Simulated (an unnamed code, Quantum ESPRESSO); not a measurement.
## CsI (Fm-3m): phonons by linear response

How does CsI (Fm-3m) vibrate, and is this structure a minimum?

Program: Quantum ESPRESSO 7.5. Level of theory: DFT LDA, scalar-relativistic, plane waves, PseudoDojo stringent norm-conserving pseudopotentials. Results are calculated unless marked as measured.

**1. Set-up**

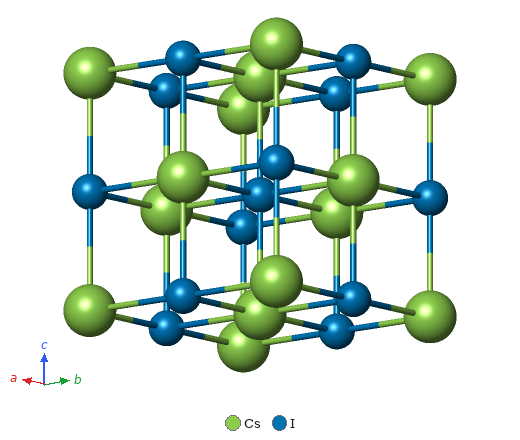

The cell as given, from a free direction (caesium green, iodine blue). This picture shows the conventional cell, with its axes. Some periodic images of atoms are drawn too.

**2. A first look**

Before anything dear is run, a loose run with smearing shows whether this is a metal and how far the cell is from rest.

File probe.in:

```
&control
   calculation = 'scf'
   prefix = 'x'
   outdir = './tmp'
   pseudo_dir = './pseudo'
   tprnfor = .true.
   tstress = .true.
   verbosity = 'high'
/
&system
   ibrav = 2
   celldm(1) = 14.75906811
   nat = 2
   ntyp = 2
   ecutwfc = 76.0
   occupations = 'smearing'
   smearing = 'gaussian'
   degauss = 0.01
/
&electrons
   conv_thr = 1.0d-07
   mixing_beta = 0.7
   electron_maxstep = 100
/
ATOMIC_SPECIES
 Cs    132.9055  Cs.upf
 I     126.9045  I.upf
ATOMIC_POSITIONS crystal
 Cs     0.000000000   0.000000000   0.000000000
 I      0.500000000   0.500000000   0.500000000
K_POINTS automatic
 4 4 4 0 0 0
```

On the command line:

```bash
$ OMP_NUM_THREADS=1 mpirun -n 2 pw.x -nk 2 -in probe.in > probe.out
```

The log of the run:

```text
[banners, grids, parts of the stress and lines that vanish by symmetry left out]
Program PWSCF v.7.5
     bravais-lattice index     =            2
     lattice parameter (alat)  =      14.7591  a.u.
[...]
kinetic-energy cutoff     =      76.0000  Ry
     charge density cutoff     =     304.0000  Ry
     scf convergence threshold =      1.0E-07
[...]
Exchange-correlation= SLA  PW   NOGX NOGC
                           (   1   4   0   0   0   0   0)
[...]
48 Sym. Ops., with inversion, found
[...]
(     0          1          0      )
                  (     0          0          1      )
[...]
(  0.0000000  1.0000000  0.0000000 )
                  (  0.0000000  0.0000000  1.0000000 )
[...]
(     1          0         -1      )
                  (     0          0         -1      )
[...]
(  0.0000000 -1.0000000  0.0000000 )
[...]
(     0          1         -1      )
                  (     0          1          0      )
[...]
( -1.0000000  0.0000000  0.0000000 )
                  (  0.0000000  1.0000000  0.0000000 )
[...]
number of k points=     8  Gaussian smearing, width (Ry)=  0.0100
[...]
End of self-consistent calculation
[...]
the Fermi energy is     3.6724 ev
!    total energy              =    -294.99948835 Ry
[...]
convergence has been achieved in   6 iterations
[...]
atom    1 type  1   force =    -0.00000000   -0.00000000   -0.00000000
     atom    2 type  2   force =     0.00000000    0.00000000    0.00000000
[...]
Total force =     0.000000     Total SCF correction =     0.000000
[...]
total   stress  (Ry/bohr**3)                   (kbar)     P=      -13.00
[...]
XML data file, charge density, pseudopotentials, collected wavefunctions

   JOB DONE.
```

Elapsed: 8.6 s, on 2 MPI ranks of Intel Xeon Platinum 8375C at 2.90GHz (Ice Lake), shared host; 17 s of CPU time.

This step gave:

| Quantity | Value |
| --- | --- |
| volume per atom | 59.55 Å³ |
| pressure | -1.3 GPa |
| gap on the k-mesh | 3.538 eV |

A gap of 3.5 eV opens on this mesh, so the crystal is taken as an insulator; the start stands at -1.3 GPa.

**3. Relaxation**

The relaxation runs at a cutoff a fifth above that of the response, since stress converges more slowly with the basis than frequencies do. Forces and stress are brought to rest with tight thresholds.

File relax.in:

```
&control
   calculation = 'vc-relax'
   prefix = 'x'
   outdir = './tmp'
   pseudo_dir = './pseudo'
   tprnfor = .true.
   tstress = .true.
   forc_conv_thr = 2.0d-05
   etot_conv_thr = 1.0d-07
   nstep = 40
/
&system
   ibrav = 2
   celldm(1) = 14.75906811
   nat = 2
   ntyp = 2
   ecutwfc = 91
   occupations = 'fixed'
   nbnd = 15
/
&electrons
   conv_thr = 1.0d-11
   mixing_beta = 0.7
   electron_maxstep = 100
/
&ions
/
&cell
   press_conv_thr = 0.2
/
ATOMIC_SPECIES
 Cs    132.9055  Cs.upf
 I     126.9045  I.upf
ATOMIC_POSITIONS crystal
 Cs     0.000000000   0.000000000   0.000000000
 I      0.500000000   0.500000000   0.500000000
K_POINTS automatic
 4 4 4 0 0 0
```

On the command line:

```bash
$ OMP_NUM_THREADS=1 mpirun -n 2 pw.x -nk 2 -in relax.in > relax.out
```

The log of the run:

```text
[banners, grids, parts of the stress and lines that vanish by symmetry left out]
[banner, memory and clock lines left out]
Program PWSCF v.7.5

[...]
kinetic-energy cutoff     =      91.0000  Ry
     charge density cutoff     =     364.0000  Ry
     scf convergence threshold =      1.0E-11
[...]
energy convergence thresh.=      1.0E-07
     force convergence thresh. =      2.0E-05
     press convergence thresh. =      2.0E-01
     Exchange-correlation= SLA  PW   NOGX NOGC
                           (   1   4   0   0   0   0   0)
[...]
48 Sym. Ops., with inversion, found
[...]
number of k points=     8
[...]
End of self-consistent calculation
[...]
highest occupied, lowest unoccupied level (ev):     1.6281    5.1663
!    total energy              =    -294.99960169 Ry
[...]
convergence has been achieved in   9 iterations
[...]
atom    1 type  1   force =     0.00000000    0.00000000   -0.00000000
     atom    2 type  2   force =    -0.00000000   -0.00000000    0.00000000
     Total force =     0.000000     Total SCF correction =     0.000000
[...]
total   stress  (Ry/bohr**3)                   (kbar)     P=      -12.91
[...]
number of bfgs steps    =   0
[...]
CELL_PARAMETERS (alat= 14.75906811)
[...]
ATOMIC_POSITIONS (crystal)
Cs              -0.0000000000       -0.0000000000        0.0000000000
I                0.5000000000        0.5000000000        0.5000000000
[...]
New effective cutoffs (rho, wfc):  365.52   91.38
[...]
End of self-consistent calculation
[...]
highest occupied, lowest unoccupied level (ev):     1.6741    5.2250
!    total energy              =    -295.00005794 Ry
[...]
convergence has been achieved in   5 iterations
[...]
atom    1 type  1   force =     0.00000000    0.00000000   -0.00000000
     atom    2 type  2   force =    -0.00000000   -0.00000000    0.00000000
     Total force =     0.000000     Total SCF correction =     0.000000
[...]
total   stress  (Ry/bohr**3)                   (kbar)     P=      -12.52
[...]
number of bfgs steps    =   1
[...]
WARNING: bfgs curvature condition failed, Theta= 0.828
[...]
CELL_PARAMETERS (alat= 14.75906811)
[...]
ATOMIC_POSITIONS (crystal)
Cs              -0.0000000000       -0.0000000000        0.0000000000
I                0.5000000000        0.5000000000        0.5000000000
[...]
New effective cutoffs (rho, wfc):  367.94   91.99
[...]
End of self-consistent calculation
[...]
highest occupied, lowest unoccupied level (ev):     1.7441    5.3143
!    total energy              =    -295.00071159 Ry
[...]
convergence has been achieved in   8 iterations
[...]
atom    1 type  1   force =    -0.00000000   -0.00000000    0.00000000
     atom    2 type  2   force =     0.00000000    0.00000000   -0.00000000
     Total force =     0.000000     Total SCF correction =     0.000000
[...]
total   stress  (Ry/bohr**3)                   (kbar)     P=      -11.90
[...]
number of bfgs steps    =   2
[...]
CELL_PARAMETERS (alat= 14.75906811)
[...]
ATOMIC_POSITIONS (crystal)
[...]
New effective cutoffs (rho, wfc):  371.62   92.91
[...]
End of self-consistent calculation
[...]
atom    1 type  1   force =    -0.00000000   -0.00000000    0.00000000
     atom    2 type  2   force =     0.00000000   -0.00000000    0.00000000
     Total force =     0.000000     Total SCF correction =     0.000000
[...]
total   stress  (Ry/bohr**3)                   (kbar)     P=       -9.16
[...]
number of bfgs steps    =   4
[...]
CELL_PARAMETERS (alat= 14.75906811)
[...]
ATOMIC_POSITIONS (crystal)
[...]
New effective cutoffs (rho, wfc):  385.93   96.48
[...]
highest occupied, lowest unoccupied level (ev):     2.2783    5.9954
!    total energy              =    -295.00413555 Ry
[...]
convergence has been achieved in   8 iterations
[...]
atom    1 type  1   force =    -0.00000000   -0.00000000    0.00000000
     atom    2 type  2   force =     0.00000000    0.00000000   -0.00000000
     Total force =     0.000000     Total SCF correction =     0.000000
[...]
total   stress  (Ry/bohr**3)                   (kbar)     P=       -6.06
[...]
number of bfgs steps    =   5
[...]
CELL_PARAMETERS (alat= 14.75906811)
[...]
ATOMIC_POSITIONS (crystal)
[...]
New effective cutoffs (rho, wfc):  399.52   99.88
[...]
highest occupied, lowest unoccupied level (ev):     2.6986    6.5310
!    total energy              =    -295.00494779 Ry
[...]
convergence has been achieved in  10 iterations
[...]
atom    1 type  1   force =     0.00000000    0.00000000    0.00000000
     atom    2 type  2   force =     0.00000000    0.00000000    0.00000000
     Total force =     0.000000     Total SCF correction =     0.000000
[...]
total   stress  (Ry/bohr**3)                   (kbar)     P=       -0.02
[...]
number of bfgs steps    =   6
[...]
CELL_PARAMETERS (alat= 14.75906811)
[...]
ATOMIC_POSITIONS (crystal)
[...]
New effective cutoffs (rho, wfc):  399.57   99.89
[...]
End of self-consistent calculation
[...]
highest occupied, lowest unoccupied level (ev):     2.7001    6.5329
!    total energy              =    -295.00494779 Ry
[...]
convergence has been achieved in   5 iterations
[...]
atom    1 type  1   force =     0.00000000    0.00000000   -0.00000000
     atom    2 type  2   force =    -0.00000000    0.00000000   -0.00000000
     Total force =     0.000000     Total SCF correction =     0.000000
[...]
total   stress  (Ry/bohr**3)                   (kbar)     P=        0.00
[...]
bfgs converged in   8 scf cycles and   7 bfgs steps
[...]
End of BFGS Geometry Optimization
     Final enthalpy           =    -295.0049477937 Ry
     File ./tmp/x.bfgs deleted, as requested
[...]
CELL_PARAMETERS (alat= 14.75906811)
[...]
ATOMIC_POSITIONS (crystal)
Cs               0.0000000000       -0.0000000000       -0.0000000000
I                0.5000000000        0.5000000000        0.5000000000
[...]
Final scf calculation at the relaxed structure.
[...]
kinetic-energy cutoff     =      91.0000  Ry
     charge density cutoff     =     364.0000  Ry
     scf convergence threshold =      1.0E-13
[...]
press convergence thresh. =      2.0E-01
     Exchange-correlation= SLA  PW   NOGX NOGC
                           (   1   4   0   0   0   0   0)
[...]
48 Sym. Ops., with inversion, found
[...]
number of k points=     8
[...]
c_bands:  1 eigenvalues not converged
[...]
End of self-consistent calculation
[...]
highest occupied, lowest unoccupied level (ev):     2.7001    6.5329
!    total energy              =    -295.00492568 Ry
[...]
convergence has been achieved in  11 iterations
[...]
atom    1 type  1   force =    -0.00000000   -0.00000000   -0.00000000
     atom    2 type  2   force =    -0.00000000   -0.00000000   -0.00000000
     Total force =     0.000000     Total SCF correction =     0.000000
[...]
total   stress  (Ry/bohr**3)                   (kbar)     P=        0.01
[...]
XML data file, charge density, pseudopotentials, collected wavefunctions
```

Elapsed: 90 s, on 2 MPI ranks.

Step by step:

| step | energy less that of the first step (eV) | largest force (eV/Å) | pressure (GPa) | volume (Å³) |
| --- | --- | --- | --- | --- |
| 1 | 0.0000 | 0.0000 | -1.29 | 119.10 |
| 2 | -0.0062 | 0.0000 | -1.25 | 118.32 |
| 3 | -0.0151 | 0.0000 | -1.19 | 117.15 |
| 4 | -0.0275 | 0.0000 | -1.09 | 115.42 |
| 5 | -0.0436 | 0.0000 | -0.92 | 112.85 |
| 6 | -0.0617 | 0.0000 | -0.61 | 109.06 |
| 7 | -0.0727 | 0.0000 | 0.00 | 103.54 |
| 8 | -0.0727 | 0.0000 | 0.00 | 103.53 |
| 9 | -0.0724 | 0.0000 | 0.00 | 103.53 |

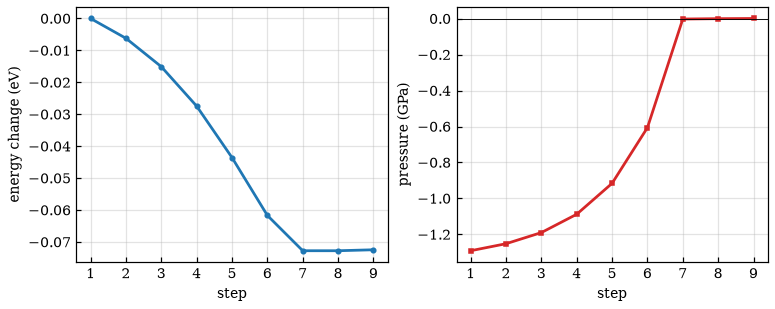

Energy and pressure along the relaxation.

| conventional cell, symmetrised | before | after | change |
| --- | --- | --- | --- |
| a (Å) | 7.810 | 7.454 | -4.6 % |
| b (Å) | 7.810 | 7.454 | -4.6 % |
| c (Å) | 7.810 | 7.454 | -4.6 % |
| volume (Å³/atom) | 59.55 | 51.76 | -13.1 % |

Final coordinates:

```cif
data_structure
_symmetry_space_group_name_H-M 'P 1'
_symmetry_Int_Tables_number 1
_cell_length_a 5.2705
_cell_length_b 5.2705
_cell_length_c 5.2705
_cell_angle_alpha 60.000
_cell_angle_beta 60.000
_cell_angle_gamma 60.000
_cell_volume 103.53
loop_
_atom_site_label
_atom_site_type_symbol
_atom_site_fract_x
_atom_site_fract_y
_atom_site_fract_z
_atom_site_occupancy
Cs1 Cs 0.00000 0.00000 0.00000 1
I2 I 0.50000 0.50000 0.50000 1
```

The last row of the table of steps is pw.x's closing run on a basis chosen anew for the final cell, so its energy can jump.

Numbers from this step:

```
volume per atom   : 51.76 Å³
pressure          : 0.001 GPa
gap on the k-mesh : 3.833 eV
```

The volume changes by -13.1 % from the cell with which this run began.

**4. Ground state**

Perturbation theory inherits every error of the wavefunctions, so the threshold is set near the limit of the arithmetic. With a gap, occupations are fixed, which also allows the response to an electric field.

File scf.in:

```
&control
   calculation = 'scf'
   prefix = 'x'
   outdir = './tmp'
   pseudo_dir = './pseudo'
   tprnfor = .true.
   tstress = .true.
/
&system
   ibrav = 2
   celldm(1) = 14.08535647
   nat = 2
   ntyp = 2
   ecutwfc = 76.0
   occupations = 'fixed'
   nbnd = 15
/
&electrons
   conv_thr = 1.0d-12
   mixing_beta = 0.7
   electron_maxstep = 100
/
ATOMIC_SPECIES
 Cs    132.9055  Cs.upf
 I     126.9045  I.upf
ATOMIC_POSITIONS crystal
 Cs     0.000000000   0.000000000   0.000000000
 I      0.500000000   0.500000000   0.500000000
K_POINTS automatic
 4 4 4 0 0 0
```

On the command line:

```bash
$ OMP_NUM_THREADS=1 mpirun -n 2 pw.x -nk 2 -in scf.in > scf.out
```

The log of the run:

```text
[banners, grids, parts of the stress and lines that vanish by symmetry left out]
[banner, memory and clock lines left out]
Program PWSCF v.7.5

[...]
kinetic-energy cutoff     =      76.0000  Ry
     charge density cutoff     =     304.0000  Ry
     scf convergence threshold =      1.0E-12
[...]
Exchange-correlation= SLA  PW   NOGX NOGC
                           (   1   4   0   0   0   0   0)
[...]
48 Sym. Ops., with inversion, found
[...]
number of k points=     8
[...]
End of self-consistent calculation
[...]
highest occupied, lowest unoccupied level (ev):     2.7003    6.5329
!    total energy              =    -295.00481040 Ry
[...]
convergence has been achieved in  11 iterations
[...]
atom    1 type  1   force =     0.00000000    0.00000000    0.00000000
     atom    2 type  2   force =    -0.00000000    0.00000000   -0.00000000
     Total force =     0.000000     Total SCF correction =     0.000000
[...]
total   stress  (Ry/bohr**3)                   (kbar)     P=       -0.02
[...]
XML data file, charge density, pseudopotentials, collected wavefunctions
```

The job ended after 11 s (2 MPI ranks).

This step gave:

```yaml
pressure: -0.002 GPa
```

The cell stands at -0.002 GPa, close enough for phonons.

(Part 1 of 4 ends here.)

[Host names and launcher messages were left out of these logs when they were recorded.]

[Logs are printed without paths, hosts, clocks, repeated set-up lines and the standing remarks that a program may print on its own settings, such as how far it seeks lower states.]

[Hosts, paths, dates, database ids (printed as entryN), source tags and the programs' standing remarks are cut or masked in the printed files.]
